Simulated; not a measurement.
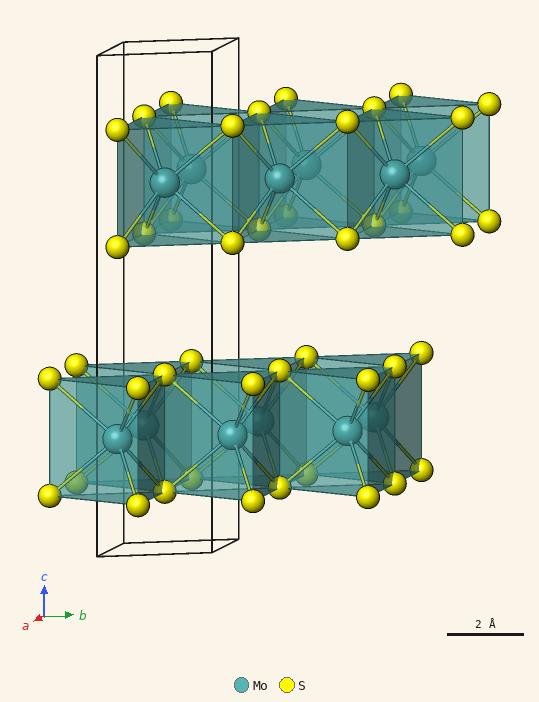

Figure 1. The input geometry (polyhedral view of the cell of the calculation, repeated 2 × 3 × 1, seen slightly off an axis; polyhedra are completed across the faces of the cell).

# Geometry relaxation, with input and output: MoS2 (part 1 of 2)

MoS2 (P6₃/mmc, 6 atoms in the cell), computed with DFT, LDA, plane waves, PAW, Ueff = 4 eV on Mo d, no spin polarisation.

The structure derives from a Materials Project entry.

**Input**
```yaml
crystal:
  lattice:
    - [3.19223791, 0.0, 0.0]
    - [-1.59611896, 2.76455913, 0.0]
    - [0.0, 0.0, 13.378294]
  atoms:
    - { symbol: Mo, position: [0.66666667, 0.33333333, 0.25] }
    - { symbol: Mo, position: [0.33333333, 0.66666667, 0.75] }
    - { symbol: S, position: [0.66666667, 0.33333333, 0.633082] }
    - { symbol: S, position: [0.33333333, 0.66666667, 0.366918] }
    - { symbol: S, position: [0.66666667, 0.33333333, 0.866918] }
    - { symbol: S, position: [0.33333333, 0.66666667, 0.133082] }
basis:
  ecutrho_ratio: 9
kpoints:
  mp_grid: { grid: [12, 12, 2] }
hamiltonian:
  xc: lda
  hubbard: { sites: [{ species: Mo, l: d, u_eff: 4.0 }], double_counting: amf }
scf:
  occupations: { method: gaussian, width: 0.02 }
output:
  forces: true
  eigenvalues: true
  stress: true
relax:
  adjacent_minimum: "off"
  f_tol: 0.005
  max_steps: 80
  cell: { stress_tol: 0.05 }
accuracy: medium
```

Command:
```bash
dft run input.yaml --threads 4 --pin off --max-ram 8192MiB --backend cpu --events-out ev --progress --plain --runs-dir out
```

**Log**
```
Mo: projections on atomic orbitals take those of the free atom [Ar 3d10] 4s2 4p6 4d5 5s1, of charge +0.00 (hamiltonian.pseudopotentials.projection_atoms); the dataset's partial waves leave at most 6.0e-6 of an orbital's norm unspanned inside its sphere
S: projections on atomic orbitals take those of the free atom [Ne] 3s2 3p4, of charge +0.00 (hamiltonian.pseudopotentials.projection_atoms); the dataset's partial waves leave at most 1.6e-7 of an orbital's norm unspanned inside its sphere
Engine: dft, x86_64-unknown-linux-gnu
Pseudopotentials: kind: paw
Pseudopotential: Mo, paw, valence charge 14, recommended cutoff 420 eV (normal), Mo.paw
Pseudopotential: S, paw, valence charge 6, recommended cutoff 420 eV (normal), S.paw
Functional definition: SPW92
  exchange = slater_x
  correlation = pw_c
Crystal: 6 atoms, lattice volume = 118.065 Å³
Basis set: ecut = 420 eV, 2325 PW (Γ)
Bands: 32, of which v1, the nominal top of the filled ones, is band 26 counted from 1 (25 counted from 0)
Symmetry: 24 space group operations
Space group: P63/mmc (ITA 194), of the structure as read, at distance tolerance 4.9e-5 Å
k-points: 38 of 288
Non-local potential: Mo, projectors of the file, l = 0: 3, l = 1: 2, l = 2: 2, l = 3: 1
Non-local potential: S, projectors of the file, l = 0: 2, l = 1: 2, l = 2: 2
PAW form: soft (Blöchl's): semilocal exchange-correlation on the pseudo side does not see the compensation charge
PAW frozen core: Mo, regenerated for the run's functional, and the local potential with it (the file was generated under x = pbe(κ = 0.804, μ = 0.2195149727645171), c = pbe(β = 0.06672455060314922))
PAW frozen core: S, regenerated for the run's functional, and the local potential with it (the file was generated under x = pbe(κ = 0.804, μ = 0.2195149727645171), c = pbe(β = 0.06672455060314922))
PAW one-centre angular grid: Mo, 590 points (default); XC on 64 Gauss nodes
PAW one-centre angular grid: S, 110 points (default); XC on 64 Gauss nodes
Initial density: superposition of atomic densities (chi_scale 0.1, normalization cell, long waves of neutral atoms under a Hubbard term (reshape's long-wave potential 0.11 eV rms, cloud 2.59 Å wide))
Initial wavefunctions: pseudopotential atomic-orbital guess
Functional: x = slater, c = lda
SCF iter   1: F=—  HF=-13171.212925 eV  |F-HF|=—  |Δ(HF+E_count)|=         —  Δρ=5.99e-2  dr2=5.18e0  ethr=3.10e-3  ⟨swp⟩=6.9  Hψ=5392  notcnv=0
preconditioner: auto → Resta (q_TF=auto, 2.380 Å⁻¹)  ε∞=7.4  [insulator: Δε(μ)=1.070 eV  Ē_g=8.075 eV  σ=0.020 eV  W_gap=1.00  n_scr=28 (ndim 8)  ℏωp=20.5 eV  f_vac=0.042  D(μ)=0.00/eV (n_scr^D=0)  ε∞_Penn≈7.4]
SCF iter   2: F=—  HF=-13170.000097 eV  |F-HF|=—  |Δ(HF+E_count)|=    1.21e0  Δρ=2.45e-2  dr2=1.74e0  ethr=3.10e-3  ⟨swp⟩=2.8  Hψ=2619  notcnv=0  defer=61
SCF iter   3: F=—  HF=-13169.726003 eV  |F-HF|=—  |Δ(HF+E_count)|=   2.74e-1  Δρ=1.46e-2  dr2=3.16e-1  ethr=3.10e-3  ⟨swp⟩=2.0  Hψ=1689  notcnv=0  defer=61
SCF iter   4: F=—  HF=-13169.636487 eV  |F-HF|=—  |Δ(HF+E_count)|=   8.95e-2  Δρ=2.91e-3  dr2=1.60e-2  ethr=6.08e-4  ⟨swp⟩=2.1  Hψ=2128  notcnv=0  defer=59
SCF iter   5: F=—  HF=-13169.634655 eV  |F-HF|=—  |Δ(HF+E_count)|=   1.83e-3  Δρ=7.08e-4  dr2=1.02e-3  ethr=3.07e-5  ⟨swp⟩=2.1  Hψ=1886  notcnv=0  defer=59
SCF iter   6: F=—  HF=-13169.634755 eV  |F-HF|=—  |Δ(HF+E_count)|=   9.99e-5  Δρ=2.70e-4  dr2=1.51e-4  ethr=1.95e-6  ⟨swp⟩=2.2  Hψ=1804  notcnv=0  defer=59
SCF iter   7: F=—  HF=-13169.634761 eV  |F-HF|=—  |Δ(HF+E_count)|=   6.31e-6  Δρ=3.95e-5  dr2=1.97e-6  ethr=2.91e-7  ⟨swp⟩=2.0  Hψ=1570  notcnv=0  defer=59
SCF iter   8: F=—  HF=-13169.634765 eV  |F-HF|=—  |Δ(HF+E_count)|=   3.32e-6  Δρ=9.84e-6  dr2=1.60e-7  ethr=3.79e-9  ⟨swp⟩=2.1  Hψ=1870  notcnv=0  defer=59
SCF iter   9: F=-13169.634765 eV  HF=-13169.634765 eV  |F-HF|=2.96e-10  |Δ(HF+E_count)|=   8.64e-9  Δρ=1.44e-6  dr2=2.46e-9  ethr=1.92e-10  ⟨swp⟩=9.6  Hψ=4891  notcnv=0
SCF 1 converged in 9 iterations: F = -13169.634765 eV  dr2 = 2.46e-9
  greatest PAW one-centre occupation: 0.999 electrons in one spin orbital (limit 2), on the Mo atom at site 1 (counted from 0), in its partial waves of l = 0
relax step   1: F+E_penalty+E_count = -13169.63476459 eV  Δ(F+E_penalty+E_count) = +0.000e0 eV  max|allowed force component| = 5.825e-1 eV/Å  Δτ_max = 0.0000 Å  P = -7.032 GPa  Ω = 118.065 Å³  (9 SCF iters, dr2 threshold 1.00e-7 eV, accepted)
Crystal: 6 atoms, lattice volume = 102.095 Å³
Basis set: ecut = 420 eV, 1987 PW (Γ)
Initial density: handed on by an earlier stage of this run
Initial wavefunctions: those handed on with the density
iter 1 solved again at ethr=8.33e-4 eV; its pass at ethr=3.10e-3 eV (dr2=4.33e-1 eV) is discarded
SCF iter   1: F=—  HF=-13169.772627 eV  |F-HF|=—  |Δ(HF+E_count)|=         —  Δρ=1.19e-2  dr2=4.31e-1  ethr=8.33e-4  ⟨swp⟩=1.0  Hψ=7563  notcnv=0
preconditioner: auto → none  [insulator: Δε(μ)=1.230 eV  Ē_g=8.038 eV  σ=0.020 eV  W_gap=1.00  n_scr=14 (ndim 8)  ℏωp=22.0 eV  f_vac=0.008  D(μ)=0.00/eV (n_scr^D=0)  ε∞_Penn≈8.5]
SCF iter   2: F=—  HF=-13169.884818 eV  |F-HF|=—  |Δ(HF+E_count)|=   1.12e-1  Δρ=1.97e-2  dr2=1.48e0  ethr=8.29e-4  ⟨swp⟩=3.3  Hψ=2295  notcnv=0  recentre
SCF iter   3: F=—  HF=-13169.696062 eV  |F-HF|=—  |Δ(HF+E_count)|=   1.89e-1  Δρ=6.63e-3  dr2=1.07e-1  ethr=8.29e-4  ⟨swp⟩=3.0  Hψ=2235  notcnv=0  defer=56
SCF iter   4: F=—  HF=-13169.678239 eV  |F-HF|=—  |Δ(HF+E_count)|=   1.78e-2  Δρ=2.43e-3  dr2=2.54e-3  ethr=2.07e-4  ⟨swp⟩=2.4  Hψ=1813  notcnv=0  defer=56
SCF iter   5: F=—  HF=-13169.678502 eV  |F-HF|=—  |Δ(HF+E_count)|=   2.62e-4  Δρ=4.19e-4  dr2=2.16e-4  ethr=4.89e-6  ⟨swp⟩=2.5  Hψ=2221  notcnv=0  defer=56
SCF iter   6: F=—  HF=-13169.678509 eV  |F-HF|=—  |Δ(HF+E_count)|=   7.10e-6  Δρ=9.06e-5  dr2=3.89e-6  ethr=4.14e-7  ⟨swp⟩=2.0  Hψ=1894  notcnv=0  defer=56
SCF iter   7: F=-13169.678520 eV  HF=-13169.678521 eV  |F-HF|=2.59e-7  |Δ(HF+E_count)|=   1.20e-5  Δρ=2.46e-5  dr2=4.64e-7  ethr=1.15e-9  ⟨swp⟩=11.2  Hψ=6208  notcnv=0
SCF 2 converged in 7 iterations: F = -13169.678520 eV  dr2 = 4.64e-7
relax step   2: F+E_penalty+E_count = -13169.67852043 eV  Δ(F+E_penalty+E_count) = -4.376e-2 eV  max|allowed force component| = 1.099e-1 eV/Å  Δτ_max = 0.1046 Å  P = +4.441 GPa  Ω = 102.095 Å³  energy of the carried Pulay correction = +1.242e-3 eV  (7 SCF iters, dr2 threshold 6.00e-7 eV, accepted)
Crystal: 6 atoms, lattice volume = 106.624 Å³
Basis set: ecut = 420 eV, 2059 PW (Γ)
iter 1 solved again at ethr=2.08e-4 eV; its pass at ethr=3.10e-3 eV (dr2=1.08e-1 eV) is discarded
SCF iter   1: F=—  HF=-13169.848197 eV  |F-HF|=—  |Δ(HF+E_count)|=         —  Δρ=4.89e-3  dr2=1.14e-1  ethr=2.08e-4  ⟨swp⟩=1.4  Hψ=6557  notcnv=0
preconditioner: auto → Resta (q_TF=auto, 2.421 Å⁻¹)  ε∞=8.5  [insulator: Δε(μ)=1.090 eV  Ē_g=7.889 eV  σ=0.020 eV  W_gap=1.00  n_scr=26 (ndim 8)  ℏωp=21.6 eV  f_vac=0.019  D(μ)=0.00/eV (n_scr^D=0)  ε∞_Penn≈8.5]
SCF iter   2: F=—  HF=-13169.833758 eV  |F-HF|=—  |Δ(HF+E_count)|=   1.44e-2  Δρ=2.86e-3  dr2=1.48e-2  ethr=2.08e-4  ⟨swp⟩=2.2  Hψ=1753  notcnv=0
SCF iter   3: F=—  HF=-13169.830535 eV  |F-HF|=—  |Δ(HF+E_count)|=   3.22e-3  Δρ=1.26e-3  dr2=7.43e-3  ethr=2.84e-5  ⟨swp⟩=2.1  Hψ=1956  notcnv=0
SCF iter   4: F=—  HF=-13169.829187 eV  |F-HF|=—  |Δ(HF+E_count)|=   1.35e-3  Δρ=4.20e-4  dr2=2.46e-4  ethr=1.43e-5  ⟨swp⟩=2.0  Hψ=1818  notcnv=0
SCF iter   5: F=—  HF=-13169.829133 eV  |F-HF|=—  |Δ(HF+E_count)|=   5.38e-5  Δρ=8.43e-5  dr2=1.15e-5  ethr=4.74e-7  ⟨swp⟩=2.0  Hψ=1887  notcnv=0
SCF iter   6: F=—  HF=-13169.829135 eV  |F-HF|=—  |Δ(HF+E_count)|=   2.51e-6  Δρ=2.14e-5  dr2=7.48e-7  ethr=2.22e-8  ⟨swp⟩=2.4  Hψ=1763  notcnv=0
SCF iter   7: F=-13169.829135 eV  HF=-13169.829135 eV  |F-HF|=5.44e-9  |Δ(HF+E_count)|=   9.33e-9  Δρ=5.28e-6  dr2=2.53e-8  ethr=1.15e-9  ⟨swp⟩=5.4  Hψ=4738  notcnv=0
the search or the solves at the SCF's close seem to have found levels that the self-consistency loop had missed (the run counts 2). By its estimate they hold under 1e-12 electrons; where the run keeps them, the occupations were computed again with them
SCF 3 converged in 7 iterations: F = -13169.829135 eV  dr2 = 2.53e-8
relax step   3: F+E_penalty+E_count = -13169.82913522 eV  Δ(F+E_penalty+E_count) = -1.506e-1 eV  max|allowed force component| = 5.830e-2 eV/Å  Δτ_max = 0.0185 Å  P = -0.661 GPa  Ω = 106.624 Å³  energy of the carried Pulay correction = +8.718e-4 eV  (7 SCF iters, dr2 threshold 6.00e-7 eV, accepted)
Crystal: 6 atoms, lattice volume = 101.917 Å³
Basis set: ecut = 420 eV, 1997 PW (Γ)
iter 1 solved again at ethr=7.21e-5 eV; its pass at ethr=3.10e-3 eV (dr2=3.75e-2 eV) is discarded
SCF iter   1: F=—  HF=-13169.867481 eV  |F-HF|=—  |Δ(HF+E_count)|=         —  Δρ=6.49e-3  dr2=3.77e-2  ethr=7.21e-5  ⟨swp⟩=2.2  Hψ=7359  notcnv=0
preconditioner: auto → Resta (q_TF=auto, 2.439 Å⁻¹)  ε∞=8.7  [insulator: Δε(μ)=0.808 eV  Ē_g=7.941 eV  σ=0.020 eV  W_gap=1.00  n_scr=26 (ndim 8)  ℏωp=22.1 eV  f_vac=0.003  D(μ)=0.00/eV (n_scr^D=0)  ε∞_Penn≈8.7]
SCF iter   2: F=—  HF=-13169.859998 eV  |F-HF|=—  |Δ(HF+E_count)|=   7.48e-3  Δρ=3.16e-3  dr2=9.62e-3  ethr=7.21e-5  ⟨swp⟩=2.1  Hψ=1789  notcnv=0
SCF iter   3: F=—  HF=-13169.858247 eV  |F-HF|=—  |Δ(HF+E_count)|=   1.75e-3  Δρ=1.70e-3  dr2=2.65e-3  ethr=1.85e-5  ⟨swp⟩=2.3  Hψ=1719  notcnv=0
SCF iter   4: F=—  HF=-13169.857608 eV  |F-HF|=—  |Δ(HF+E_count)|=   6.40e-4  Δρ=2.76e-4  dr2=1.41e-4  ethr=5.10e-6  ⟨swp⟩=2.0  Hψ=1755  notcnv=0
SCF iter   5: F=—  HF=-13169.857603 eV  |F-HF|=—  |Δ(HF+E_count)|=   5.00e-6  Δρ=5.35e-5  dr2=4.61e-6  ethr=2.72e-7  ⟨swp⟩=2.5  Hψ=1768  notcnv=0
SCF iter   6: F=-13169.857604 eV  HF=-13169.857604 eV  |F-HF|=1.15e-7  |Δ(HF+E_count)|=   1.39e-6  Δρ=1.13e-5  dr2=1.92e-7  ethr=1.15e-9  ⟨swp⟩=7.2  Hψ=5571  notcnv=0
SCF 4 converged in 6 iterations: F = -13169.857604 eV  dr2 = 1.92e-7
relax step   4: F+E_penalty+E_count = -13169.85760398 eV  Δ(F+E_penalty+E_count) = -2.847e-2 eV  max|allowed force component| = 6.913e-2 eV/Å  Δτ_max = 0.0704 Å  P = +0.398 GPa  Ω = 101.917 Å³  energy of the carried Pulay correction = +1.257e-3 eV  (6 SCF iters, dr2 threshold 6.00e-7 eV, accepted)
Crystal: 6 atoms, lattice volume = 102.037 Å³
iter 1 solved again at ethr=4.66e-8 eV; its pass at ethr=3.10e-3 eV (dr2=2.42e-5 eV) is discarded
SCF iter   1: F=—  HF=-13169.858065 eV  |F-HF|=—  |Δ(HF+E_count)|=         —  Δρ=1.67e-4  dr2=2.83e-5  ethr=4.66e-8  ⟨swp⟩=3.1  Hψ=6598  notcnv=0
preconditioner: auto → Resta (q_TF=auto, 2.438 Å⁻¹)  ε∞=8.8  [insulator: Δε(μ)=0.829 eV  Ē_g=7.901 eV  σ=0.020 eV  W_gap=1.00  n_scr=26 (ndim 8)  ℏωp=22.1 eV  f_vac=0.006  D(μ)=0.00/eV (n_scr^D=0)  ε∞_Penn≈8.8]
SCF iter   2: F=—  HF=-13169.858059 eV  |F-HF|=—  |Δ(HF+E_count)|=   6.27e-6  Δρ=8.96e-5  dr2=8.04e-6  ethr=4.66e-8  ⟨swp⟩=2.2  Hψ=1840  notcnv=0
SCF iter   3: F=—  HF=-13169.858056 eV  |F-HF|=—  |Δ(HF+E_count)|=   2.26e-6  Δρ=3.12e-5  dr2=1.95e-6  ethr=1.55e-8  ⟨swp⟩=2.0  Hψ=1887  notcnv=0
SCF iter   4: F=-13169.858056 eV  HF=-13169.858056 eV  |F-HF|=5.51e-8  |Δ(HF+E_count)|=   3.11e-7  Δρ=8.66e-6  dr2=9.76e-8  ethr=1.15e-9  ⟨swp⟩=5.3  Hψ=4669  notcnv=0
SCF 5 converged in 4 iterations: F = -13169.858056 eV  dr2 = 9.76e-8
relax step   5: F+E_penalty+E_count = -13169.85805606 eV  Δ(F+E_penalty+E_count) = -4.521e-4 eV  max|allowed force component| = 6.373e-3 eV/Å  Δτ_max = 0.0017 Å  P = +0.027 GPa  Ω = 102.037 Å³  energy of the carried Pulay correction = +1.247e-3 eV  (4 SCF iters, dr2 threshold 6.00e-7 eV, accepted)
Crystal: 6 atoms, lattice volume = 101.955 Å³
iter 1 solved again at ethr=4.88e-8 eV; its pass at ethr=3.10e-3 eV (dr2=2.54e-5 eV) is discarded
SCF iter   1: F=—  HF=-13169.858083 eV  |F-HF|=—  |Δ(HF+E_count)|=         —  Δρ=1.50e-4  dr2=2.12e-5  ethr=4.88e-8  ⟨swp⟩=3.2  Hψ=6571  notcnv=0
preconditioner: auto → Resta (q_TF=auto, 2.439 Å⁻¹)  ε∞=8.8  [insulator: Δε(μ)=0.823 eV  Ē_g=7.901 eV  σ=0.020 eV  W_gap=1.00  n_scr=26 (ndim 8)  ℏωp=22.1 eV  f_vac=0.006  D(μ)=0.00/eV (n_scr^D=0)  ε∞_Penn≈8.8]
SCF iter   2: F=—  HF=-13169.858080 eV  |F-HF|=—  |Δ(HF+E_count)|=   2.49e-6  Δρ=7.28e-5  dr2=5.06e-6  ethr=4.07e-8  ⟨swp⟩=2.5  Hψ=1729  notcnv=0
SCF iter   3: F=—  HF=-13169.858076 eV  |F-HF|=—  |Δ(HF+E_count)|=   4.31e-6  Δρ=3.99e-5  dr2=1.46e-6  ethr=9.73e-9  ⟨swp⟩=2.3  Hψ=1577  notcnv=0
SCF iter   4: F=—  HF=-13169.858076 eV  |F-HF|=—  |Δ(HF+E_count)|=   3.69e-7  Δρ=6.54e-6  dr2=7.14e-8  ethr=2.81e-9  ⟨swp⟩=2.1  Hψ=1811  notcnv=0
SCF iter   5: F=-13169.858076 eV  HF=-13169.858076 eV  |F-HF|=3.20e-10  |Δ(HF+E_count)|=   3.51e-9  Δρ=1.11e-6  dr2=2.18e-9  ethr=4.88e-12  ⟨swp⟩=3.5  Hψ=5236  notcnv=0
SCF 6 converged in 5 iterations: F = -13169.858076 eV  dr2 = 2.18e-9
relax step   6: F+E_penalty+E_count = -13169.85807562 eV  Δ(F+E_penalty+E_count) = -1.956e-5 eV  max|allowed force component| = 3.435e-4 eV/Å  Δτ_max = 0.0018 Å  P = +0.002 GPa  Ω = 101.955 Å³  energy of the carried Pulay correction = +1.254e-3 eV  (5 SCF iters, dr2 threshold 2.54e-9 eV, accepted)
Initial wavefunctions: pseudopotential atomic-orbital guess (no wavefunctions were taken with the density)
iter 1 solved again at ethr=1.54e-7 eV; its pass at ethr=3.10e-3 eV (dr2=8.00e-5 eV) is discarded
SCF iter   1: F=—  HF=-13169.857080 eV  |F-HF|=—  |Δ(HF+E_count)|=         —  Δρ=1.05e-4  dr2=1.10e-6  ethr=1.54e-7  ⟨swp⟩=3.3  Hψ=9054  notcnv=0
preconditioner: auto → Resta (q_TF=auto, 2.439 Å⁻¹)  ε∞=8.8  [insulator: Δε(μ)=0.823 eV  Ē_g=7.900 eV  σ=0.020 eV  W_gap=1.00  n_scr=26 (ndim 8)  ℏωp=22.1 eV  f_vac=0.006  D(μ)=0.00/eV (n_scr^D=0)  ε∞_Penn≈8.8]
SCF iter   2: F=—  HF=-13169.857081 eV  |F-HF|=—  |Δ(HF+E_count)|=   9.59e-7  Δρ=5.48e-5  dr2=3.03e-7  ethr=2.12e-9  ⟨swp⟩=2.0  Hψ=1569  notcnv=0
SCF iter   3: F=—  HF=-13169.857081 eV  |F-HF|=—  |Δ(HF+E_count)|=   3.71e-7  Δρ=6.36e-6  dr2=7.42e-8  ethr=5.83e-10  ⟨swp⟩=2.7  Hψ=2122  notcnv=0
SCF iter   4: F=—  HF=-13169.857081 eV  |F-HF|=—  |Δ(HF+E_count)|=   1.00e-8  Δρ=1.07e-6  dr2=4.18e-10  ethr=1.43e-10  ⟨swp⟩=2.1  Hψ=1546  notcnv=0
SCF iter   5: F=-13169.857081 eV  HF=-13169.857081 eV  |F-HF|=1.09e-11  |Δ(HF+E_count)|=  4.73e-11  Δρ=1.28e-7  dr2=2.76e-11  ethr=1.00e-12  ⟨swp⟩=5.1  Hψ=4742  notcnv=0
SCF 7 converged in 5 iterations: F = -13169.857081 eV  dr2 = 2.76e-11
relax step   7: F+E_penalty+E_count = -13169.85708108 eV  Δ(F+E_penalty+E_count) = +9.945e-4 eV  max|allowed force component| = 2.268e-4 eV/Å  Δτ_max = 0.0000 Å  P = +0.001 GPa  Ω = 101.955 Å³  stress off target by 5.66e-3 GPa  SCF on the basis re-selected at this cell (its energy is not comparable with the rows above)  (5 SCF iters)
```

The run behind this (6 atoms in its input) took 11 s of wall time on 4 threads of Intel Xeon 6975P-C (Granite Rapids), with a peak memory of 0.7 GiB. The host was shared with other jobs. The program was a development build.
